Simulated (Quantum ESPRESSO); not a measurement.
# Neighbours in Al₂ZnO₄, shell by shell

Gahnite (Al₂ZnO₄), cubic, space group Fd3̄m (No. 227); a = 8.131 Å. This is the relaxed structure, by PBE with D3(BJ) dispersion in Quantum ESPRESSO.

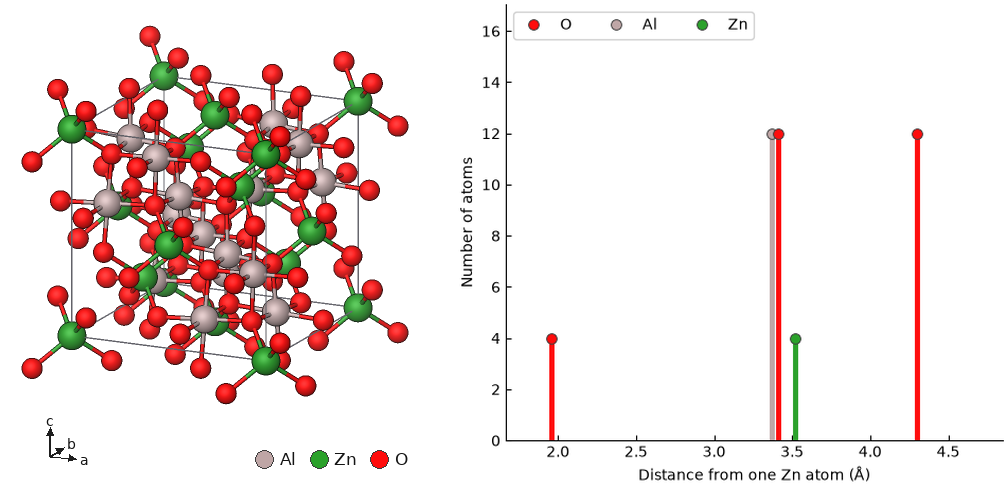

Counting outward from one Zn, the atoms come in shells: 4 O at 1.96 Å, 12 Al at 3.37 Å, 12 O at 3.41 Å and 4 Zn at 3.52 Å. These are the distances at which a pair distribution function of the crystal peaks. The nearest other Zn atoms lie 3.52 Å away, 1.80 times as far as the first shell.

| distance (Å) | element | atoms |
| --- | --- | --- |
| 1.959 | O | 4 |
| 3.371 | Al | 12 |
| 3.411 | O | 12 |
| 3.521 | Zn | 4 |
| 4.301 | O | 12 |

Cost of the run (Quantum ESPRESSO's pw.x, cell relaxation, PBE-D3(BJ), Al2ZnO4, 14 atoms, k-mesh 6×6×6, cutoff 544.2 eV): 2 min of wall time on 4 MPI ranks of Arm Neoverse V1, shared host.

[This study's Quantum ESPRESSO runs used version 7.5.]
